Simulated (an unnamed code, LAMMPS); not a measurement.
# An extra electron or hole in glassy 62P2O5-33BaO-4SnO2 (mol %) (124 atoms)

Does an extra electron or hole in glassy 62P2O5-33BaO-4SnO2 (mol %) (124 atoms) stay spread out, or do the atoms trap it?

Main program and level: unnamed code; Kohn-Sham DFT, r2SCAN, PAW (set soft_1), plane waves.

### 1. The starting structure

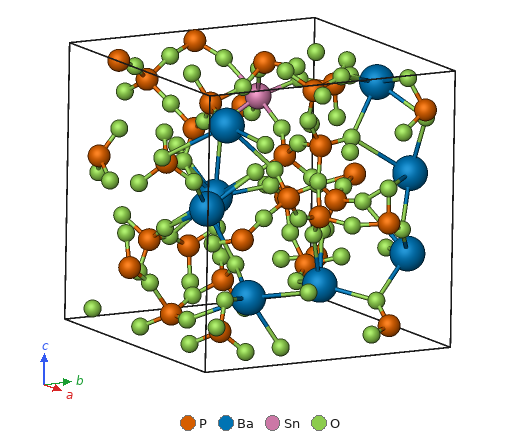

The starting structure, seen slightly off an axis (phosphorus orange, barium blue, tin pink, oxygen green). Bonds to atoms that aren't drawn are left out. Some periodic images of atoms are drawn too.

The cell holds 124 atoms: 30 P, 8 Ba, 1 Sn and 85 O. Its edges and angles: a = 12.315 Å, b = 12.315 Å, c = 12.315 Å, α = 90.0°, β = 90.0°, γ = 90.0°. 124 atoms (30 P, 8 Ba, 1 Sn, 85 O) placed at random at 3.14 g/cm³, melted at 4000 K for 10 ps at fixed volume with the Morse and Coulomb pair potential with partial charges (Pedone, Malavasi, Menziani, Cormack and Segre, J. Phys. Chem. B 110, 11780 (2006)). Quenched from 4000 K to 300 K at 50 K/ps and fixed volume, held 10 ps at zero pressure.

What the set-up can't give: The quench rate of 50 K/ps is orders of magnitude faster than experiment, which tends to freeze in extra defects. The starting topology of bonds comes from the classical model, and needn't be the one that DFT or experiment would give. Sampling is at Γ alone, for a cell whose shortest periodic width is 12 Å. Spin–orbit coupling is left out, which matters for the levels of the heavy elements.

### 2. Single point at the start

The forces at the start show how far the geometry lies from a minimum of this functional.

Contents of input.yaml:

```yaml
crystal:
  lattice:
    - [12.31526, 0.0, 0.0]
    - [0.0, 12.31526, 0.0]
    - [0.0, 0.0, 12.31526]
  atoms:
    - { symbol: P, position: [0.14756, 0.04333, 0.61499] }
    - { symbol: P, position: [0.0819, 0.97631, 0.15378] }
    - { symbol: P, position: [0.88077, 0.12632, 0.11348] }
    - { symbol: P, position: [0.10062, 0.26085, 0.86321] }
    - { symbol: P, position: [0.4931, 0.60245, 0.63279] }
    - { symbol: P, position: [0.45938, 0.53281, 0.96857] }
    - { symbol: P, position: [0.91907, 0.37513, 0.58063] }
    - { symbol: P, position: [0.97561, 0.15668, 0.4606] }
    - { symbol: P, position: [0.13301, 0.26252, 0.2892] }
    - { symbol: P, position: [0.54396, 0.78474, 0.46425] }
    - { symbol: P, position: [0.42238, 0.19076, 0.0819] }
    - { symbol: P, position: [0.39965, 0.41152, 0.18178] }
    - { symbol: P, position: [0.93291, 0.78687, 0.0847] }
    - { symbol: P, position: [0.04722, 0.48446, 0.97254] }
    - { symbol: P, position: [0.73119, 0.61063, 0.71186] }
    - { symbol: P, position: [0.35808, 0.96733, 0.50608] }
    - { symbol: P, position: [0.81584, 0.56275, 0.47603] }
    - { symbol: P, position: [0.33485, 0.89008, 0.83429] }
    - { symbol: P, position: [0.22615, 0.07146, 0.97321] }
    - { symbol: P, position: [0.80261, 0.5382, 0.93241] }
    - { symbol: P, position: [0.47601, 0.30567, 0.84558] }
    - { symbol: P, position: [0.27856, 0.35337, 0.71106] }
    - { symbol: P, position: [0.51658, 0.10576, 0.65721] }
    - { symbol: P, position: [0.98693, 0.74763, 0.46928] }
    - { symbol: P, position: [0.02881, 0.48368, 0.22679] }
    - { symbol: P, position: [0.95806, 0.90566, 0.85939] }
    - { symbol: P, position: [0.32089, 0.7959, 0.18529] }
    - { symbol: P, position: [0.00631, 0.70854, 0.70938] }
    - { symbol: P, position: [0.43474, 0.01035, 0.26943] }
    - { symbol: P, position: [0.23336, 0.75879, 0.41854] }
    - { symbol: Ba, position: [0.24014, 0.46618, 0.44645] }
    - { symbol: Ba, position: [0.69508, 0.34674, 0.17963] }
    [... 86 atom lines left out ...]
    - { symbol: O, position: [0.14001, 0.21757, 0.17899] }
    - { symbol: O, position: [0.39873, 0.71357, 0.14942] }
    - { symbol: O, position: [0.23711, 0.26616, 0.3516] }
    - { symbol: O, position: [0.33275, 0.11647, 0.02647] }
    - { symbol: O, position: [0.52873, 0.69468, 0.55162] }
    - { symbol: O, position: [0.25131, 0.03003, 0.54702] }
kpoints:
  mp_grid: { grid: [1, 1, 1] }
hamiltonian:
  xc: r2scan
  pseudopotentials: { kind: paw, paw: { folder: soft_1 } }
scf:
  occupations: { method: fixed }
output:
  forces: true
```

Command:

```
> dft run input.yaml --threads 4 --pin off --max-ram 15872MiB --backend cpu --events-out ev --progress --plain --runs-dir out
```

The program printed:

```text
[...]
Pseudopotentials: kind: paw
Pseudopotential: P, paw, valence charge 5, recommended cutoff 500 eV (meta_gga), soft_1/P.paw
Pseudopotential: Ba, paw, valence charge 10, recommended cutoff 500 eV (meta_gga), soft_1/Ba.paw
Pseudopotential: Sn, paw, valence charge 14, recommended cutoff 500 eV (meta_gga), soft_1/Sn.paw
Pseudopotential: O, paw, valence charge 6, recommended cutoff 500 eV (meta_gga), soft_1/O.paw
[... 6 lines on functional and potentials left out ...]
Crystal: 124 atoms, lattice volume = 1867.802 Å³
Basis set: ecut = 500 eV, 47401 PW (Γ), exchange–correlation on 360×360×360 points (64 copies of the dense FFT grid, shifted against one another)
Bands: 501, of which v1, the nominal top of the filled ones, is band 377 counted from 1 (376 counted from 0)
Symmetry: 1 space group operations
Space group: P1 (ITA 1), of the structure as read, at distance tolerance 1.2e-4 Å
k-points: 1
[... 13 lines on functional and potentials left out ...]
Initial density: superposition of atomic densities (chi_scale 0.1, normalization cell, long waves 82 % of neutral atoms (reshape's long-wave potential 1.82 eV rms, cloud 2.81 Å wide))
Initial wavefunctions: pseudopotential atomic-orbital guess
[...]
SCF iter   1: F=—  HF=-124972.119345 eV  |F-HF|=—  |Δ(HF+E_count)|=         —  Δρ=1.02e-1  dr2=2.30e2  dr2_τ=2.23e1  ethr=3.10e-3  ⟨swp⟩=8.0  Hψ=2567  notcnv=0  defer=122
preconditioner: auto → Resta (q_TF=auto, 2.345 Å⁻¹)  ε∞=2.9  [insulator: Δε(μ)=1.529 eV  Ē_g=17.101 eV  n_scr=436 (ndim 8)  ℏωp=23.3 eV  f_vac=0.075  ε∞_Penn≈2.9]
SCF iter   2: F=—  HF=-124918.456899 eV  |F-HF|=—  |Δ(HF+E_count)|=    5.37e1  Δρ=4.15e-2  dr2=3.18e1  dr2_τ=4.26e0  ethr=3.10e-3  ⟨swp⟩=6.0  Hψ=1062  notcnv=0  defer=121
SCF iter   3: F=—  HF=-124915.759618 eV  |F-HF|=—  |Δ(HF+E_count)|=    2.70e0  Δρ=1.72e-2  dr2=6.31e0  dr2_τ=3.68e-1  ethr=3.10e-3  ⟨swp⟩=4.0  Hψ=890  notcnv=0  defer=116
automatic band count: iteration 3 solves 495 bands in place of 501: the levels show a gap, and the empty bands left out lie too high to hold charge; the band table lists the bands solved (type scf.n_extra_bands for more)
SCF iter   4: F=—  HF=-124915.189088 eV  |F-HF|=—  |Δ(HF+E_count)|=   5.71e-1  Δρ=5.54e-3  dr2=5.20e-1  dr2_τ=5.86e-2  ethr=8.36e-4  ⟨swp⟩=8.0  Hψ=1235  notcnv=0  defer=115
SCF iter   5: F=—  HF=-124915.166793 eV  |F-HF|=—  |Δ(HF+E_count)|=   2.23e-2  Δρ=2.14e-3  dr2=8.08e-2  dr2_τ=8.89e-3  ethr=6.90e-5  ⟨swp⟩=5.0  Hψ=934  notcnv=0  defer=116
[...]
SCF iter  12: F=—  HF=-124915.194861 eV  |F-HF|=—  |Δ(HF+E_count)|=   2.18e-6  Δρ=5.21e-6  dr2=4.36e-7  dr2_τ=4.10e-8  ethr=1.60e-10  ⟨swp⟩=3.0  Hψ=905  notcnv=0  defer=116
SCF iter  13: F=-124915.194861 eV  HF=-124915.194861 eV  |F-HF|=4.19e-8  |Δ(HF+E_count)|=   1.39e-7  Δρ=9.50e-7  dr2=2.32e-8  dr2_τ=1.56e-9  ethr=1.33e-11  ⟨swp⟩=4.0  Hψ=1968  notcnv=0
SCF 1 converged in 13 iterations: F = -124915.194861 eV  dr2 = 2.32e-8
[...]
SCF converged after 13 iterations
Free energy (F): -124915.194861 eV
Harris-Foulkes:  -124915.194861 eV  (|F-HF|=4.19e-8)
Internal energy: -124915.194861 eV  (E = F + TS)
E sigma→0 (E₀):  -124915.194861 eV
Fermi energy:    4.762748 eV
--- Per-component energies (eV) ---
[...]
Σ components = -124915.194861   (vs F -124915.194861, Δ=0.00e0)
--- Forces (eV/Å), atoms counted from 1 ---
  atom   1  P     -1.99409475    -1.44394720     5.05246052
  atom   2  P     -1.26434346     0.34986706     5.08558334
  atom   3  P     -0.85626185    -0.06190579    -1.40300429
  atom   4  P     -1.77522925     0.25373742    -2.25801923
[...]
atom 124  O      3.07661208     0.39175653    -2.76876336
  max |Σ_I F_I| component: 1.40e-4 eV/Å
```

The job ended after 1.7 min (4 threads of Arm Neoverse V1, shared host; peak memory 5 GiB; 6.7 min of CPU time).

The r.m.s. force at the start is 1.5 eV/Å.

### 3. Relaxation

The atoms are relaxed in the fixed cell, aiming at the force tolerance of the input.

Contents of input.yaml:

```yaml
crystal:
  lattice:
    - [12.31526, 0.0, 0.0]
    - [0.0, 12.31526, 0.0]
    - [0.0, 0.0, 12.31526]
  atoms:
    [... the 124 atom lines of step 2 ...]
kpoints:
  mp_grid: { grid: [1, 1, 1] }
hamiltonian:
  xc: r2scan
  pseudopotentials: { kind: paw, paw: { folder: soft_1 } }
scf:
  occupations: { method: fixed }
output:
  forces: true
relax:
  f_tol: 0.05
  max_steps: 120
```

The program printed:

```text
[...]
Pseudopotentials: kind: paw
Pseudopotential: P, paw, valence charge 5, recommended cutoff 500 eV (meta_gga), soft_1/P.paw
Pseudopotential: Ba, paw, valence charge 10, recommended cutoff 500 eV (meta_gga), soft_1/Ba.paw
Pseudopotential: Sn, paw, valence charge 14, recommended cutoff 500 eV (meta_gga), soft_1/Sn.paw
Pseudopotential: O, paw, valence charge 6, recommended cutoff 500 eV (meta_gga), soft_1/O.paw
[... 6 lines on functional and potentials left out ...]
Crystal: 124 atoms, lattice volume = 1867.802 Å³
Basis set: ecut = 500 eV, 47401 PW (Γ), exchange–correlation on 360×360×360 points (64 copies of the dense FFT grid, shifted against one another)
Bands: 501, of which v1, the nominal top of the filled ones, is band 377 counted from 1 (376 counted from 0)
Symmetry: 1 space group operations
Space group: P1 (ITA 1), of the structure as read, at distance tolerance 1.2e-4 Å
k-points: 1
[... 13 lines on functional and potentials left out ...]
Initial density: superposition of atomic densities (chi_scale 0.1, normalization cell, long waves 82 % of neutral atoms (reshape's long-wave potential 1.82 eV rms, cloud 2.81 Å wide))
Initial wavefunctions: pseudopotential atomic-orbital guess
[...]
SCF iter   1: F=—  HF=-124972.119335 eV  |F-HF|=—  |Δ(HF+E_count)|=         —  Δρ=1.02e-1  dr2=2.30e2  dr2_τ=2.23e1  ethr=3.10e-3  ⟨swp⟩=8.0  Hψ=2567  notcnv=0  defer=122
preconditioner: auto → Resta (q_TF=auto, 2.345 Å⁻¹)  ε∞=2.9  [insulator: Δε(μ)=1.529 eV  Ē_g=17.101 eV  n_scr=436 (ndim 8)  ℏωp=23.3 eV  f_vac=0.075  ε∞_Penn≈2.9]
SCF iter   2: F=—  HF=-124918.456870 eV  |F-HF|=—  |Δ(HF+E_count)|=    5.37e1  Δρ=4.15e-2  dr2=3.18e1  dr2_τ=4.26e0  ethr=3.10e-3  ⟨swp⟩=6.0  Hψ=1062  notcnv=0  defer=121
SCF iter   3: F=—  HF=-124915.759627 eV  |F-HF|=—  |Δ(HF+E_count)|=    2.70e0  Δρ=1.72e-2  dr2=6.31e0  dr2_τ=3.68e-1  ethr=3.10e-3  ⟨swp⟩=4.0  Hψ=890  notcnv=0  defer=116
automatic band count: iteration 3 solves 495 bands in place of 501: the levels show a gap, and the empty bands left out lie too high to hold charge; the band table lists the bands solved (type scf.n_extra_bands for more)
SCF iter   4: F=—  HF=-124915.189067 eV  |F-HF|=—  |Δ(HF+E_count)|=   5.71e-1  Δρ=5.54e-3  dr2=5.20e-1  dr2_τ=5.86e-2  ethr=8.36e-4  ⟨swp⟩=8.0  Hψ=1235  notcnv=0  defer=115
SCF iter   5: F=—  HF=-124915.166810 eV  |F-HF|=—  |Δ(HF+E_count)|=   2.23e-2  Δρ=2.14e-3  dr2=8.08e-2  dr2_τ=8.89e-3  ethr=6.90e-5  ⟨swp⟩=5.0  Hψ=934  notcnv=0  defer=116
[...]
SCF iter   9: F=—  HF=-124915.194832 eV  |F-HF|=—  |Δ(HF+E_count)|=   4.06e-4  Δρ=4.93e-5  dr2=4.14e-5  dr2_τ=3.74e-6  ethr=3.20e-8  ⟨swp⟩=3.0  Hψ=891  notcnv=0  defer=116
SCF iter  10: F=-124915.194856 eV  HF=-124915.194853 eV  |F-HF|=3.71e-6  |Δ(HF+E_count)|=   2.02e-5  Δρ=2.45e-5  dr2=1.03e-5  dr2_τ=1.09e-6  ethr=5.49e-9  ⟨swp⟩=5.0  Hψ=1595  notcnv=0
SCF 1 converged in 10 iterations: F = -124915.194856 eV  dr2 = 1.03e-5
[...]
relax step   1: F+E_penalty+E_count = -124915.19485642 eV  Δ(F+E_penalty+E_count) = +0.000e0 eV  max|allowed force component| = 5.086e0 eV/Å  Δτ_max = 0.0000 Å  (10 SCF iters, dr2 threshold 6.25e-5 eV, accepted)
[... from here on, the SCF cycles and remarks between the steps are left out, and one step in 5 is shown ...]
relax step   2: F+E_penalty+E_count = -124919.77664857 eV  Δ(F+E_penalty+E_count) = -4.582e0 eV  max|allowed force component| = 3.592e0 eV/Å  Δτ_max = 0.1976 Å  (7 SCF iters, dr2 threshold 1.00e-4 eV, accepted)
relax step   5: F+E_penalty+E_count = -124926.98363838 eV  Δ(F+E_penalty+E_count) = -1.364e0 eV  max|allowed force component| = 1.270e0 eV/Å  Δτ_max = 0.1951 Å  (7 SCF iters, dr2 threshold 1.00e-4 eV, accepted)
relax step  10: F+E_penalty+E_count = -124929.93810495 eV  Δ(F+E_penalty+E_count) = -3.253e-1 eV  max|allowed force component| = 7.701e-1 eV/Å  Δτ_max = 0.1948 Å  (7 SCF iters, dr2 threshold 1.00e-4 eV, accepted)
relax step  15: F+E_penalty+E_count = -124931.13333854 eV  Δ(F+E_penalty+E_count) = -2.046e-1 eV  max|allowed force component| = 5.868e-1 eV/Å  Δτ_max = 0.1983 Å  (7 SCF iters, dr2 threshold 1.00e-4 eV, accepted)
relax step  20: F+E_penalty+E_count = -124931.78476454 eV  Δ(F+E_penalty+E_count) = -7.044e-2 eV  max|allowed force component| = 4.166e-1 eV/Å  Δτ_max = 0.2000 Å  (7 SCF iters, dr2 threshold 1.00e-4 eV, accepted)
relax step  25: F+E_penalty+E_count = -124931.97714642 eV  Δ(F+E_penalty+E_count) = -2.891e-2 eV  max|allowed force component| = 2.147e-1 eV/Å  Δτ_max = 0.1279 Å  (7 SCF iters, dr2 threshold 1.20e-5 eV, accepted)
relax step  30: F+E_penalty+E_count = -124932.06683883 eV  Δ(F+E_penalty+E_count) = +2.964e-2 eV  max|allowed force component| = 6.586e-1 eV/Å  Δτ_max = 0.1533 Å  (8 SCF iters, dr2 threshold 8.67e-6 eV, rejected (line search))
relax step  34: F+E_penalty+E_count = -124932.14886344 eV  Δ(F+E_penalty+E_count) = -5.580e-3 eV  max|allowed force component| = 7.201e-2 eV/Å  Δτ_max = 0.0345 Å  (7 SCF iters, dr2 threshold 6.65e-6 eV, accepted)
[...]
Step cancelled. What follows is not a result of the run: it is the report of the last solve that finished, which converged after 7 SCF iterations.
Free energy (F): -124932.148863 eV
Harris-Foulkes:  -124932.148863 eV  (|F-HF|=4.18e-7)
Internal energy: -124932.148863 eV  (E = F + TS)
E sigma→0 (E₀):  -124932.148863 eV
Fermi energy:    3.416435 eV
--- Per-component energies (eV) ---
[...]
Σ components = -124932.148863   (vs F -124932.148863, Δ=0.00e0)
--- Forces (eV/Å), atoms counted from 1 ---
  atom   1  P     -0.01449646    -0.01015467     0.00651721
  atom   2  P     -0.01003789    -0.04168468    -0.01934216
  atom   3  P      0.02678875     0.04788043    -0.01338734
  atom   4  P     -0.03611781    -0.00309325    -0.01294959
[...]
atom 124  O     -0.01029318     0.00541681    -0.00180837
  max |Σ_I F_I| component: 3.47e-4 eV/Å
End of that report.
Error: SIGTERM received: cancelled by the caller after 4 completed SCF iterations
```

Run time: 33 min. Hardware: 4 threads; peak memory 5 GiB.

The relaxation was stopped at its limit after 34 steps, 17.0 eV below its start, with a largest force component of 0.072 eV/Å.

(Continued in part 2 of 3.)

[Logs are printed without paths, hosts, clocks, repeated set-up lines and the standing remarks that a program may print on its own settings, such as how far it seeks lower states.]

[Hosts, paths, dates, database ids (printed as entryN), source tags and the programs' standing remarks are cut or masked in the printed files.]
